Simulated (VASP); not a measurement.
# Gap, carriers and strain in TlCl, part 2 of 8

Aim: the gap of TlCl, the masses at its band edges and their response to strain. The start is a computed cell from the Materials Project.

VASP 6.6.1, plane waves and PAW; the level of theory is named at each step.

So far, least gap on mesh and path (eV): step 3 (bands on a dense mesh) 2.14.

## (4) Effective masses

Level of this step: LDA; plane waves and PAW (Tl_d, Cl) (VASP).

Masses follow from the curvature at each edge; two step lengths test the parabola and the numerical noise.

INCAR

```
SYSTEM = TlCl
PREC = Accurate
ENCUT = 400
EDIFF = 1E-08
NELM = 100
ISMEAR = 0
SIGMA = 0.02
LREAL = .FALSE.
ALGO = Normal
GGA = CA
NBANDS = 16
LORBIT = 11
LWAVE = .FALSE.
LCHARG = .FALSE.
KPAR = 4
```

POSCAR

```
TlCl
1.0
    0.0000000000      3.2195510000      3.2195510000
    3.2195510000      0.0000000000      3.2195510000
    3.2195510000      3.2195510000      0.0000000000
Tl Cl
1 1
Direct
    0.0000000000      0.0000000000      0.0000000000
    0.5000000000      0.5000000000      0.5000000000
```

KPOINTS

```
Automatic mesh
0
Gamma
8 8 8
0 0 0
```

KPOINTS_OPT

```
points round the band edges
26
Reciprocal
  0.5000000000   0.0000000000   0.0000000000 1
  0.5000000000   0.0000000000   0.0000000000 1
  0.5000000000  -0.0040992596  -0.0040992596 1
  0.5000000000   0.0040992596   0.0040992596 1
  0.4959007404   0.0000000000  -0.0040992596 1
  0.5040992596   0.0000000000   0.0040992596 1
  0.4959007404  -0.0040992596   0.0000000000 1
  0.5040992596   0.0040992596   0.0000000000 1
  0.5000000000  -0.0153722237  -0.0153722237 1
  0.5000000000   0.0153722237   0.0153722237 1
  0.4846277763   0.0000000000  -0.0153722237 1
  0.5153722237   0.0000000000   0.0153722237 1
  0.4846277763  -0.0153722237   0.0000000000 1
  0.5153722237   0.0153722237   0.0000000000 1
  0.5000000000  -0.0040992596  -0.0040992596 1
  0.5000000000   0.0040992596   0.0040992596 1
  0.4959007404   0.0000000000  -0.0040992596 1
  0.5040992596   0.0000000000   0.0040992596 1
  0.4959007404  -0.0040992596   0.0000000000 1
  0.5040992596   0.0040992596   0.0000000000 1
  0.5000000000  -0.0153722237  -0.0153722237 1
  0.5000000000   0.0153722237   0.0153722237 1
  0.4846277763   0.0000000000  -0.0153722237 1
  0.5153722237   0.0000000000   0.0153722237 1
  0.4846277763  -0.0153722237   0.0000000000 1
  0.5153722237   0.0153722237   0.0000000000 1
```

PAW data sets: Tl_d and Cl (LDA family, release 64).

Run with:

```
$ mpirun -np 4 vasp_std
```

The log of the run:

```text
[... set-up lines as in an earlier step ...]
 entering main loop
       N       E                     dE             d eps       ncg     rms          rms(c)
[... 11 cycles as in an earlier step ...]
DAV:  12    -0.689426593016E+01   -0.39567E-06   -0.82816E-06  1176   0.163E-02    0.945E-03
DAV:  13    -0.689426582827E+01    0.10188E-06   -0.16128E-06  1304   0.703E-03    0.294E-03
DAV:  14    -0.689426585668E+01   -0.28411E-07   -0.14729E-07  1160   0.232E-03    0.729E-04
DAV:  15    -0.689426584729E+01    0.93949E-08   -0.37466E-08  1112   0.107E-03
   1 F= -.68942658E+01 E0= -.68942658E+01  d E =-.138774E-15
 Start KPOINTS_OPT (optional k-point list driver)
k-point batch [1-26\26]
       N       E                     dE             ncg
DAV:   1    -0.709472285253E+03   -0.13068E+05      896
DAV:   2    -0.284115869040E+04   -0.21317E+04     1016
DAV:   3    -0.292577499019E+04   -0.84616E+02      936
DAV:   4    -0.292636562375E+04   -0.59063E+00     1200
DAV:   5    -0.292637281941E+04   -0.71957E-02     1000
DAV:   6    -0.292637298574E+04   -0.16634E-03     1184
DAV:   7    -0.292637299034E+04   -0.45917E-05     1104
DAV:   8    -0.292637299048E+04   -0.14415E-06     1200
DAV:   9    -0.292637299048E+04   -0.33560E-08      920
```

Run time: 10 s. Hardware: 4 MPI ranks of Intel Xeon 6975P-C (Granite Rapids), shared host; peak memory 0.65 GiB.

OUTCAR, selected parts (step 4):

```text
The static configuration has the point symmetry O_h .

 Found     29 irreducible k-points:

   NELECT =      20.0000    total number of electrons

 E-fermi :   1.4427

 k-point     1 :       0.0000    0.0000    0.0000
  band No.  band energies     occupation
    ...
      6      -8.4111      2.00000
      7      -2.8002      2.00000
      8      -0.4937      2.00000
      9      -0.4937      2.00000
     10      -0.4937      2.00000
     11       8.0754      0.00000
     12       8.0754      0.00000
     13       8.0754      0.00000
     14      10.0627      0.00000
     15      10.0627      0.00000
    ...

 k-point     2 :       0.1250    0.0000    0.0000
  band No.  band energies     occupation
    ...
      6      -8.4130      2.00000
      7      -2.9976      2.00000
      8      -0.4705      2.00000
      9      -0.4705      2.00000
     10      -0.2211      2.00000
     11       6.8873      0.00000
     12       7.5799      0.00000
     13       7.5799      0.00000
     14       9.8203      0.00000
     15      10.3737      0.00000
    ...

  Total       -1.0690399     -1.0690399     -1.0690399     -0.0000000     -0.0000000      0.0000000
  in kB      -25.6618866    -25.6618866    -25.6618866     -0.0000000     -0.0000000      0.0000000
  external PRESSURE =     -25.6618866 kB  Pullay stress =       0.0000000 kB

 POSITION                                       TOTAL-FORCE (eV/Angst)
 -----------------------------------------------------------------------------------
      0.00000      0.00000      0.00000         0.000000      0.000000      0.000000
      3.21955      3.21955      3.21955        -0.000000     -0.000000     -0.000000
 -----------------------------------------------------------------------------------
    total drift:                                0.000000      0.000000      0.000000

  FREE ENERGIE OF THE ION-ELECTRON SYSTEM (eV)
  ---------------------------------------------------
  free  energy   TOTEN  =        -6.8942658473 eV

  energy  without entropy=       -6.8942658473  energy(sigma->0) =       -6.89426585

 total charge
# of ion       s       p       d       tot
------------------------------------------
    1        1.309   0.126   9.660  11.095
    2        1.599   3.460   0.000   5.059
--------------------------------------------------
tot          2.908   3.586   9.660  16.154

[... 8 parts as in an earlier step ...]

[... 5 further parts left out ...]
```

Numbers from this step:

```yaml
electronic_steps: 15
bands: 16
irreducible_k_points: 29
fermi_energy: 1.443 eV
pressure: -2.566 GPa
```

Central differences; holes have negative curvature. Effective masses along the Cartesian axes:

```csv
edge,band from the gap,direction,step (Å⁻¹),mass (electron masses)
VBM,-1,x,0.008,-0.441
VBM,-1,y,0.008,-0.441
VBM,-1,z,0.008,-0.441
VBM,-1,x,0.03,-0.4451
VBM,-1,y,0.03,-0.4451
VBM,-1,z,0.03,-0.4451
CBM,1,x,0.008,0.3311
CBM,1,y,0.008,0.3311
CBM,1,z,0.008,0.3311
CBM,1,x,0.03,0.3335
CBM,1,y,0.03,0.3335
CBM,1,z,0.03,0.3335
```

At -2.6 GPa the cell is away from the equilibrium volume of this level: left free, it would shrink.

## (5) Bands with spin-orbit coupling

This step: LDA, spin-orbit coupling; plane waves and PAW (Tl_d, Cl) (VASP 6.6.1).

Spin-orbit coupling can split and shift the band edges, more so for heavy elements, so the bands are solved again with spinors.

INCAR

```
SYSTEM = TlCl
PREC = Accurate
ENCUT = 400
EDIFF = 1E-06
NELM = 100
ISMEAR = 0
SIGMA = 0.02
LREAL = .FALSE.
ALGO = Normal
GGA = CA
LNONCOLLINEAR = .TRUE.
MAGMOM = 0 0 0 0 0 0
NBANDS = 32
GGA_COMPAT = .FALSE.
LASPH = .TRUE.
LSORBIT = .TRUE.
LORBIT = 11
LWAVE = .FALSE.
LCHARG = .FALSE.
KPAR = 4
ISIF = 2
```

POSCAR is that of step 4.

KPOINTS is that of step 4.

KPOINTS_OPT

```
Line mode
16
Line-mode
Reciprocal
  0.00000000   0.00000000   0.00000000 GAMMA
  0.50000000   0.00000000   0.50000000 X

  0.50000000   0.00000000   0.50000000 X
  0.50000000   0.25000000   0.75000000 W

  0.50000000   0.25000000   0.75000000 W
  0.37500000   0.37500000   0.75000000 K

  0.37500000   0.37500000   0.75000000 K
  0.00000000   0.00000000   0.00000000 GAMMA

  0.00000000   0.00000000   0.00000000 GAMMA
  0.50000000   0.50000000   0.50000000 L

  0.50000000   0.50000000   0.50000000 L
  0.62500000   0.25000000   0.62500000 U

  0.62500000   0.25000000   0.62500000 U
  0.50000000   0.25000000   0.75000000 W

  0.50000000   0.25000000   0.75000000 W
  0.50000000   0.50000000   0.50000000 L

  0.50000000   0.50000000   0.50000000 L
  0.37500000   0.37500000   0.75000000 K

  0.62500000   0.25000000   0.62500000 U
  0.50000000   0.00000000   0.50000000 X
```

Run with:

```
$ mpirun -np 4 vasp_ncl
```

The log of the run:

```text
[... set-up lines as in an earlier step ...]
 entering main loop
       N       E                     dE             d eps       ncg     rms          rms(c)
DAV:   1     0.957370182981E+02    0.95737E+02   -0.82855E+03  1944   0.879E+02
DAV:   2    -0.197743510824E+01   -0.97714E+02   -0.93853E+02  2176   0.221E+02
DAV:   3    -0.736338379900E+01   -0.53859E+01   -0.53592E+01  2240   0.449E+01
DAV:   4    -0.741658076804E+01   -0.53197E-01   -0.53185E-01  2216   0.522E+00
DAV:   5    -0.741749420822E+01   -0.91344E-03   -0.91342E-03  2240   0.693E-01    0.358E+00
DAV:   6    -0.710026656555E+01    0.31723E+00   -0.58226E-01  2120   0.424E+00    0.233E+00
DAV:   7    -0.708462594436E+01    0.15641E-01   -0.12062E-01  2200   0.156E+00    0.131E+00
DAV:   8    -0.708163964918E+01    0.29863E-02   -0.13807E-02  2168   0.764E-01    0.602E-01
DAV:   9    -0.708132658439E+01    0.31306E-03   -0.65340E-04  2216   0.189E-01    0.127E-01
DAV:  10    -0.708126477750E+01    0.61807E-04   -0.95735E-04  2136   0.161E-01    0.510E-02
DAV:  11    -0.708130946546E+01   -0.44688E-04   -0.17123E-04  2152   0.710E-02    0.128E-02
DAV:  12    -0.708130563708E+01    0.38284E-05   -0.26989E-05  2160   0.286E-02    0.842E-03
DAV:  13    -0.708130563831E+01   -0.12244E-08   -0.28174E-06  1984   0.963E-03
   1 F= -.70813056E+01 E0= -.70813056E+01  d E =-.126351E-17  mag=    -0.0000    -0.0000    -0.0000
 Start KPOINTS_OPT (optional k-point list driver)
k-point batch [1-29\160]
       N       E                     dE             ncg
DAV:   1    -0.525473309568E+03   -0.11340E+05     1944
DAV:   2    -0.331242907236E+04   -0.27870E+04     2296
DAV:   3    -0.345700338359E+04   -0.14457E+03     2280
DAV:   4    -0.345836925790E+04   -0.13659E+01     2240
DAV:   5    -0.345839325532E+04   -0.23997E-01     2296
DAV:   6    -0.345839387737E+04   -0.62205E-03     2280
DAV:   7    -0.345839389715E+04   -0.19777E-04     2288
DAV:   8    -0.345839389782E+04   -0.66655E-06     1872
[...]
k-point batch [146-160\160]
       N       E                     dE             ncg
DAV:   1     0.667020429835E+04   -0.84860E+04     1008
DAV:   2     0.525804870323E+04   -0.14122E+04     1176
DAV:   3     0.518768262154E+04   -0.70366E+02     1136
DAV:   4     0.518706519458E+04   -0.61743E+00     1184
DAV:   5     0.518705352265E+04   -0.11672E-01     1184
DAV:   6     0.518705320809E+04   -0.31456E-03     1200
DAV:   7     0.518705319803E+04   -0.10061E-04     1184
DAV:   8     0.518705319768E+04   -0.34978E-06     1040
```

The job ended after 95 s (4 MPI ranks; peak memory 1.2 GiB; 6.2 min of CPU time).

From OUTCAR (step 5):

```text
   k-points           NKPTS =     29   k-points in BZ     NKDIM =     29   number of bands    NBANDS=     32

   NELECT =      20.0000    total number of electrons

 E-fermi :   1.4373

 k-point     1 :       0.0000    0.0000    0.0000
  band No.  band energies     occupation
    ...
     16      -0.6348      1.00000
     17      -0.4628      1.00000
     18      -0.4628      1.00000
     19      -0.4628      1.00000
     20      -0.4628      1.00000
     21       6.6942      0.00000
     22       6.6942      0.00000
     23       8.6742      0.00000
     24       8.6742      0.00000
     25       8.6742      0.00000
    ...

  Total       -1.1252132     -1.1252132     -1.1252132     -0.0000000      0.0000000     -0.0000000
  in kB      -27.0103051    -27.0103051    -27.0103051     -0.0000000      0.0000000     -0.0000000
  external PRESSURE =     -27.0103051 kB  Pullay stress =       0.0000000 kB

 POSITION                                       TOTAL-FORCE (eV/Angst)
 -----------------------------------------------------------------------------------
      0.00000      0.00000      0.00000        -0.000000     -0.000000     -0.000000
      3.21955      3.21955      3.21955         0.000000      0.000000      0.000000
 -----------------------------------------------------------------------------------
    total drift:                                0.000000      0.000000      0.000000

  FREE ENERGIE OF THE ION-ELECTRON SYSTEM (eV)
  ---------------------------------------------------
  free  energy   TOTEN  =        -7.0813056383 eV

  energy  without entropy=       -7.0813056383  energy(sigma->0) =       -7.08130564

 Spin-Orbit-Coupling matrix elements
 Ion:    1  E_soc:     -0.3745572
 Ion:    2  E_soc:     -0.0048455

 magnetization (x)
# of ion       s       p       d       tot
------------------------------------------
    1        0.000  -0.000   0.000   0.000
    2        0.000  -0.000   0.000  -0.000
--------------------------------------------------
tot          0.000  -0.000   0.000   0.000

 magnetization (y)
# of ion       s       p       d       tot
------------------------------------------
    1       -0.000  -0.000  -0.000  -0.000
    2        0.000   0.000   0.000   0.000
--------------------------------------------------
tot         -0.000  -0.000  -0.000  -0.000

 magnetization (z)
# of ion       s       p       d       tot
------------------------------------------
    1        0.000  -0.000   0.000   0.000
    2       -0.000   0.000   0.000   0.000
--------------------------------------------------
tot          0.000   0.000   0.000   0.000

[... 7 parts as in an earlier step ...]

[... 9 further parts left out ...]
```

LASPH is switched on together with spin-orbit coupling, so the change from the scalar run holds both. VASP adds spin-orbit coupling inside the spheres on scalar-relativistic partial waves, which describe the 6p1/2 states imperfectly, so such gaps can be off by a tenth of an eV or more.

Numbers from this step:

```yaml
electronic_steps: 13
bands: 32
free_energy_toten: -7.081 eV
fermi_energy: 1.437 eV
pressure: -2.701 GPa
least_gap_on_mesh_and_path: 1.988 eV
least_direct_gap_on_mesh_and_path: 1.988 eV
```

The spin moment in the PAW sphere vanishes on all atoms.

On-site spin-orbit energy by atom:

```csv
atom,on-site spin-orbit energy (eV)
Tl1,-0.375
Cl2,-0.005
```

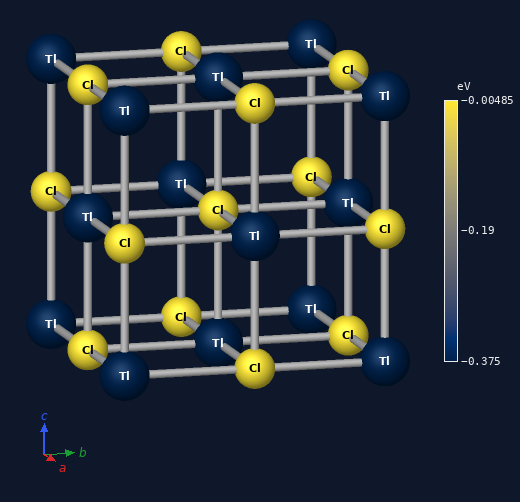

Atoms coloured by on-site spin-orbit energy. Some periodic images of atoms are drawn too.

Electronic bands along the path, in eV, zero at the valence-band top; v1 is the highest filled band, c1 the lowest empty one:

```csv
point,v4,v3,v2,v1,c1,c2,c3,c4
Γ,-1.79,-1.79,-1.79,-1.79,5.37,5.37,7.35,7.35
X,-2.40,-2.40,-2.25,-2.25,4.52,4.52,5.72,5.72
W,-2.71,-2.71,-0.93,-0.93,3.79,3.79,4.89,4.89
K,-2.08,-2.08,-1.37,-1.37,3.84,3.84,4.79,4.79
Γ,-1.79,-1.79,-1.79,-1.79,5.37,5.37,7.35,7.35
L,-1.64,-1.64,0.00,0.00,1.99,1.99,4.16,4.16
U,-2.08,-2.08,-1.37,-1.37,3.84,3.84,4.79,4.79
W,-2.71,-2.71,-0.93,-0.93,3.79,3.79,4.89,4.89
L,-1.64,-1.64,0.00,0.00,1.99,1.99,4.16,4.16
K,-2.08,-2.08,-1.37,-1.37,3.84,3.84,4.79,4.79
jump to U,-2.08,-2.08,-1.37,-1.37,3.84,3.84,4.79,4.79
X,-2.40,-2.40,-2.25,-2.25,4.52,4.52,5.72,5.72
```

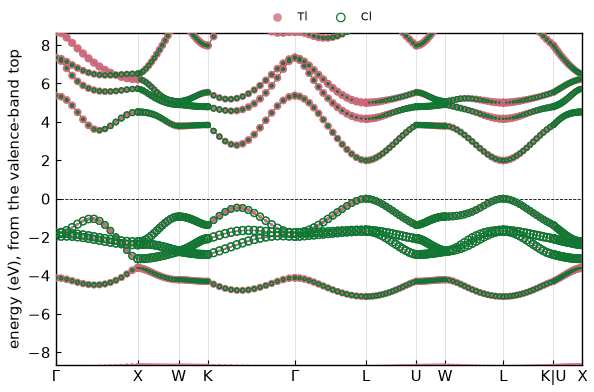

Electronic bands along the path; dots are coloured as in the legend, and their area grows with the weight.

(Continued in part 3 of 8.)

[Lines on the potential files, build, host, timing and source positions are cut from VASP's logs without a mark.]

[Logs are printed without paths, hosts, clocks, repeated set-up lines and the standing remarks that a program may print on its own settings, such as how far it seeks lower states.]

[Hosts, paths, dates, database ids (printed as entryN), source tags and the programs' standing remarks are cut or masked in the printed files.]

[In band tables of VASP the shares of atoms and orbitals are scaled to a sum of 1 inside the atoms' spheres.]
